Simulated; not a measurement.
# Phonon calculation of Ag

The run: phonon calculation of Ag (Im-3m, 1 atom in the cell). Method and program: DFT PBE, scalar-relativistic, plane waves, PAW, no spin polarisation.

The structure derives from a Materials Project entry. It belongs to a series of runs on one base structure; here: phonons at volume × 0.98. Figures and captions count atoms from 1; the log counts them from 0 in places.

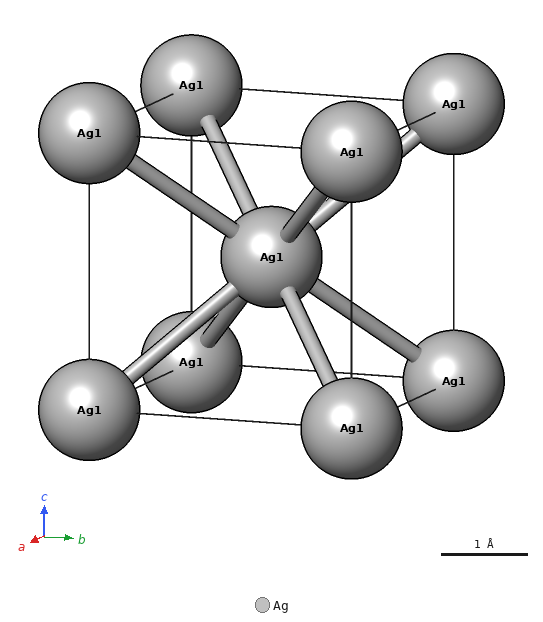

**Figure 1.** The structure (ball-and-stick view of the cell 2 times as large as that of the calculation, set on its symmetry axes, seen slightly off an axis; atoms are numbered from 1 in the order of the input).

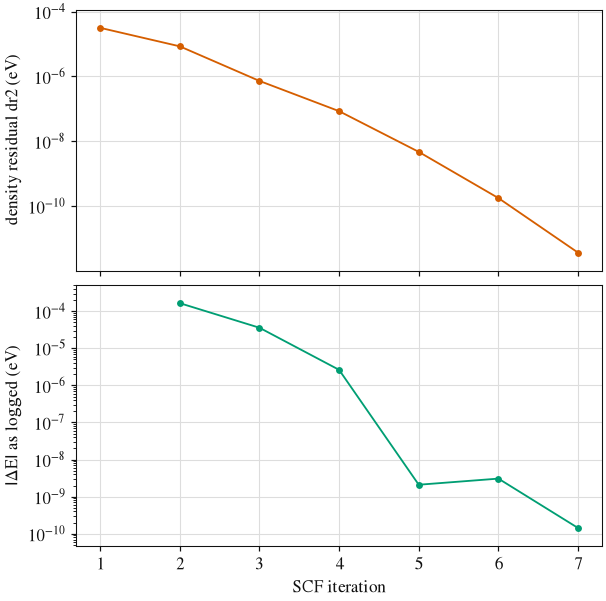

**Figure 2.** Convergence of the self-consistent field: density residual dr2 and size of the energy change against the SCF iteration. The residual falls at every step.

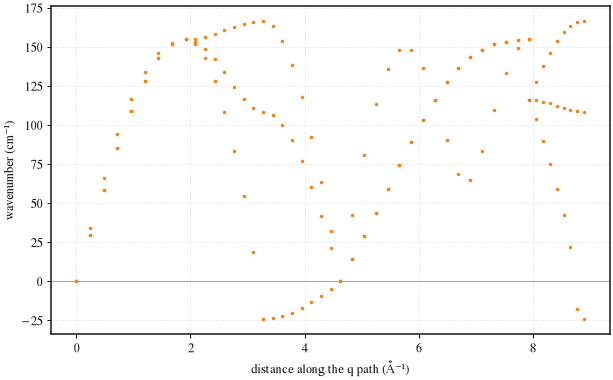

**Figure 3.** Phonon frequencies along the path of the input (imaginary ones negative). The highest is 167 cm⁻¹; the lowest is 24i cm⁻¹, so the structure is dynamically unstable.

These pictures come from the run below.

### Input file
```yaml
crystal:
  lattice:
    - [-1.6396582162, 1.6396582162, 1.6396582162]
    - [1.6396582162, -1.6396582162, 1.6396582162]
    - [1.6396582162, 1.6396582162, -1.6396582162]
  atoms:
    - { symbol: Ag, position: [0.0, 0.0, 0.0] }
basis:
  ecutwfc: 420
kpoints:
  mp_grid: { grid: [20, 20, 20] }
hamiltonian:
  xc: pbe
scf:
  occupations: { method: fermi_dirac, width: 0.15 }
output:
  eigenvalues: true
phonons:
  method: dfpt
  eigenvectors: true
  qmesh: [2, 2, 2]
  temperatures: { t_max: 1000, t_step: 100 }
  qpath:
    path:
      - [[0.0, 0.0, 0.0], [0.5, -0.5, 0.5], [0.0, 0.0, 0.5], [0.0, 0.0, 0.0], [0.25, 0.25, 0.25], [0.5, -0.5, 0.5]]
      - [[0.25, 0.25, 0.25], [0.0, 0.0, 0.5]]
    npoints: 8
```

Command:
```bash
dft run input.yaml --threads 1 --pin off --max-ram 3072MiB --backend cpu --events-out ev --progress --plain --runs-dir out
```

### Log
```
Engine: dft, aarch64-unknown-linux-gnu
Pseudopotentials: kind: paw
Pseudopotential: Ag, paw, valence charge 19, recommended cutoff 420 eV (normal), Ag.paw
Functional definition: PBE
  parameter kappa = 0.804
  parameter beta = 0.06672455060314922
  exchange = pbe_x(kappa = kappa, mu = beta*pi^2/3)
  correlation = pbe_c(beta = beta)
Crystal: 1 atoms, lattice volume = 17.633 Å³
Basis set: ecut = 420 eV, 369 PW (Γ), exchange–correlation on 40×40×40 points (8 copies of the dense FFT grid, shifted against one another)
Bands: 14, of which v1, the nominal top of the filled ones, is band 10 counted from 1 (9 counted from 0)
Symmetry: 48 space group operations
k-points: 256 of 8000
Non-local potential: Ag, projectors of the file, l = 0: 3, l = 1: 2, l = 2: 2, l = 3: 1
PAW form: soft (Blöchl's): semilocal exchange-correlation on the pseudo side does not see the compensation charge
PAW one-centre angular grid: Ag, 590 points (default); XC on 64 Gauss nodes
Initial density: superposition of atomic densities (neutral atoms: chi_scale 0, normalization atom), corrected by the library's trained network
Initial wavefunctions: pseudopotential atomic-orbital guess
Functional: x = pbe(κ = 0.804, μ = 0.2195149727645171), c = pbe(β = 0.06672455060314922)
SCF iter   1: F=—  HF=-7590.529497 eV  |F-HF|=—  |Δ(HF+E_count)|=         —  Δρ=9.16e-4  dr2=3.15e-5  ethr=1.77e-3  ⟨swp⟩=4.4  Hψ=17090  notcnv=0
preconditioner: auto → Kerker (q_TF=auto, 2.762 Å⁻¹)  [metal: Δε(μ)=0.017 eV  Ē_g=16.087 eV  σ=0.150 eV  W_gap=0.03  n_scr=12 (ndim 8)  ℏωp=29.3 eV  f_vac=0.000  D(μ)=0.33/eV (n_scr^D=0)]
SCF iter   2: F=—  HF=-7590.529662 eV  |F-HF|=—  |Δ(HF+E_count)|=   1.65e-4  Δρ=4.97e-4  dr2=8.46e-6  ethr=1.66e-7  ⟨swp⟩=2.1  Hψ=8075  notcnv=0
SCF iter   3: F=—  HF=-7590.529698 eV  |F-HF|=—  |Δ(HF+E_count)|=   3.59e-5  Δρ=9.24e-5  dr2=7.26e-7  ethr=4.45e-8  ⟨swp⟩=2.0  Hψ=5000  notcnv=0
SCF iter   4: F=—  HF=-7590.529695 eV  |F-HF|=—  |Δ(HF+E_count)|=   2.63e-6  Δρ=2.93e-5  dr2=8.48e-8  ethr=3.82e-9  ⟨swp⟩=2.0  Hψ=4982  notcnv=0
SCF iter   5: F=—  HF=-7590.529695 eV  |F-HF|=—  |Δ(HF+E_count)|=   2.10e-9  Δρ=5.80e-6  dr2=4.71e-9  ethr=4.46e-10  ⟨swp⟩=2.1  Hψ=5662  notcnv=0
SCF iter   6: F=—  HF=-7590.529695 eV  |F-HF|=—  |Δ(HF+E_count)|=   3.07e-9  Δρ=1.16e-6  dr2=1.77e-10  ethr=2.48e-11  ⟨swp⟩=2.2  Hψ=4882  notcnv=0
SCF iter   7: F=-7590.529695 eV  HF=-7590.529695 eV  |F-HF|=1.82e-12  |Δ(HF+E_count)|=  1.43e-10  Δρ=1.53e-7  dr2=3.67e-12  ethr=1.00e-12  ⟨swp⟩=3.6  Hψ=14712  notcnv=0
SCF 1 converged in 7 iterations: F = -7590.529695 eV  dr2 = 3.67e-12
  greatest PAW one-centre occupation: 1.000 electrons in one spin orbital (limit 2), on the Ag atom at site 0 (counted from 0), in its partial waves of l = 0
NSCF: frozen V_eff on 256 k-points
WARN: eigensolver did not converge in 2 slots of this pass, the one above among them; of largest residual over every band (k=217): 1 band(s) unlocked (lowest unlocked band 13, counted from 0; max residual 2.00e-5 eV among the unlocked bands, 2.00e-5 eV over every band); of lowest unlocked band (k=198): band 13
NSCF: frozen V_eff on 641 k-points
DFPT response loops at q = (0, 0, 0) (fractional): preconditioner auto → Kerker (q_TF=auto, 2.762 Å⁻¹) (partly filled bands, converged f_vac=0.000); β = 1.00, the filter's whole step (`scf.mixing.beta` (0.50) is not read by the response loops under this deck's `scf.mixing.preconditioner`; to damp them name `kerker` or `kerker_dos`, under which they read `scf.mixing.beta`, and type it under 1.00, their step now; both keys bind the ground state too); Broyden in place of MSR1
NSCF: frozen V_eff on 4224 k-points
DFPT response loops at q = (0, 0, -0.5) (fractional): mixed as the last ones told, above
NSCF: frozen V_eff on 1282 k-points
DFPT response loops at q = (-0.5, -0.5, -0.5) (fractional): mixed as the last ones told, above
SCF converged after 7 iterations
Free energy (F): -7590.529695 eV
Harris-Foulkes:  -7590.529695 eV  (|F-HF|=1.82e-12)
Internal energy: -7590.506610 eV  (E = F + TS)
E sigma→0 (E₀):  -7590.518152 eV
Entropy (-TS):   -0.023085 eV (-23.085 meV/atom)
Fermi energy:    16.649301 eV
--- Per-component energies (eV) ---
  E_band       = -246.427960
  E_kinetic    = 527.236302
  E_local      = -2245.716217  (includes V_loc(G=0)·N_el)
  E_nonlocal   = 80.023138
  E_hartree    = 1019.202384
  E_xc         = -184.827882
  E_vxc        = -234.842733  (∫ρ·V_xc dr)
  E_paw        = -3902.023919  (= ΣΔE_a)
  E_vpaw       = -411.533448  (= ΣTr[D̂ρ^β])
  E_aug_tail   = 0.000310  (compensation charges beyond the density's cutoff)
  E_ewald      = -2884.400727
  E_smearing   = -0.023085  (= −TS)
  E_closure    = 0.000000  (closes the sum)
  Σ components = -7590.529695   (vs F -7590.529695, Δ=0.00e0)
--- Band table (eV; the first three rows and the last of 256) ---
  k-point 0: bands = ["-75.2617", "-38.6608", "-38.6608", "-38.6608", "9.0848", "11.8358", "11.8358", "11.8358", "13.1032", "13.1032", "34.3216", "34.3216", "34.3216", "40.2631"]
  k-point 1: bands = ["-75.2613", "-38.6644", "-38.6621", "-38.6607", "9.1658", "11.8164", "11.8391", "11.8812", "13.0816", "13.1046", "34.1229", "34.3017", "34.3760", "39.0315"]
  k-point 2: bands = ["-75.2601", "-38.6751", "-38.6660", "-38.6606", "9.4022", "11.7602", "11.8496", "12.0148", "13.0261", "13.1090", "33.4247", "34.1515", "34.5277", "37.9735"]
  k-point 255: bands = ["-75.2323", "-38.7747", "-38.7747", "-38.7747", "10.4733", "10.4733", "13.8307", "13.8307", "13.8307", "23.4276", "23.4276", "23.4276", "29.0047", "29.8259"]
--- Phonons (Γ-DFPT): 1 representative perturbation + reference (Σ response iterations 3) ---
  ASR residual: 9.515e-5 → 0.000e0 eV/Å²; symmetrization residual: 4.851e-12 eV/Å²
  ASR residual per site (eV/Å²): 9.52e-5
  Γ frequencies (cm⁻¹): 0.00 0.00 0.00
--- Phonons (arbitrary-q DFPT): 3 irreducible q on the 2×2×2 mesh ---
  q = [0.0000, 0.0000, 0.0000] (star 1, of the zone-centre solve; hermiticity 5.27e-9, symmetrization 5.10e-8): -0.00 -0.00 0.00
  q = [0.0000, 0.0000, -0.5000] (star 6, 2 solved perturbations in 3278 linear systems a pass and spin channel, the states on 2112 of 8000 k-point pairs; hermiticity 3.77e-9, symmetrization 2.31e-9): -24.15 108.60 166.69
  q = [-0.5000, -0.5000, -0.5000] (star 1, 1 solved perturbation on 641 of 8000 k-point pairs; hermiticity 1.19e-8, symmetrization 5.96e-9): 154.80 154.80 154.80
  sum rule: each row above includes the acoustic sum rule's correction from the zone centre's row sums; it moved no ω² by more than (0.49 cm⁻¹)²
  mesh force constants: q→R imaginary residual 0.00e0; ASR residual 9.515e-5 → 0.000e0 eV/Å²; symmetrization residual 2.220e-15 eV/Å²
  interpolated dispersion: 50 rows × 3 modes
  density of states and harmonic sums: on the 26×26×26 q-mesh, interpolated from the force constants of a 2×2×2 supercell (no non-analytic term)
  largest difference from the sums on the solved wave vectors: F 2.47e-1 eV, S 3.40e-4 and C_V 9.31e-5 eV/K
  zero-point energy: 0.019404 eV/cell   skipped modes (ω ≤ 0): 36, of them read as no rigid motion or as one in doubt: 33 (4.540e-2 modes/cell left out, lowest -24.15 cm⁻¹)   left out of the sums: 1.52e-2 of the cell's modes: C_V's classical limit lies that fraction below 3 k_B per atom; for a crystal, a wire or a layer, F and S can be off by more, and a phonons.interpolated_qmesh denser along its periods is the remedy for the sampling
```

### File phthermo.tsv
```
# format = dft-phthermo/1
# interpolated_qmesh = 26 26 26
# force_constants_supercell = 2 2 2
# non_analytic_term = not included (the non-analytic LO-TO correction is not applied to the interpolated dynamical matrix; polar crystals: no LO-TO splitting at GAMMA, and LO and other optical branches, acoustic branches and sound speeds, and with them the density of states and the thermodynamics, can be off between the wave vectors that the force constants were sampled on, most near GAMMA; a larger extent of the force constants narrows that region and is not shown to mend the acoustic slopes)
# zero_point_energy_ev = 1.9404158708e-2
# n_skipped_modes = 36
# share_of_modes_left_out = 1.5191169777e-2
# vibrations_at_or_below_zero_n_entries = 33
# vibrations_at_or_below_zero_modes_per_cell = 4.5402822030e-2
# vibrations_at_or_below_zero_lowest_omega_inv_cm = -24.153
# rigid_motions_known_by = geometry
# t_k	f_vib_ev	s_ev_per_k	c_v_ev_per_k
0.0000	1.9404158708e-2	0.0000000000e0	0.0000000000e0
100.0000	1.0596947349e-2	2.0223919748e-4	2.0685899875e-4
200.0000	-1.8207963103e-2	3.5962774961e-4	2.4102038666e-4
300.0000	-5.9451692013e-2	4.5903806615e-4	2.4840562302e-4
400.0000	-1.0911534380e-1	5.3092030137e-4	2.5108103334e-4
500.0000	-1.6511829523e-1	5.8709759900e-4	2.5233582766e-4
600.0000	-2.2620060544e-1	6.3317014529e-4	2.5302187172e-4
700.0000	-2.9151907092e-1	6.7220726599e-4	2.5343705161e-4
800.0000	-3.6047019676e-1	7.0606789687e-4	2.5370713255e-4
900.0000	-4.3260082658e-1	7.3596164047e-4	2.5389257880e-4
1000.0000	-5.0755823768e-1	7.6271913329e-4	2.5402536721e-4
```

### Results in brief

| quantity | value |
| --- | --- |
| outcome | converged |
| space group (tolerance 0.01 Å) | Im-3m (229) |
| electrons treated | 19 |
| free energy | −7590.5297 eV |
| Fermi energy | 16.649 eV |
| gap on the k-point mesh | none (metallic) |
| hardware | 1 thread of Arm Neoverse V2, 24 GiB of memory available, shared host |
| wall time | 77 s |
| peak memory | 1.3 GiB |

Results for this metal are sensitive to the k-point mesh. Notes on the run: the eigensolver left some states unconverged.
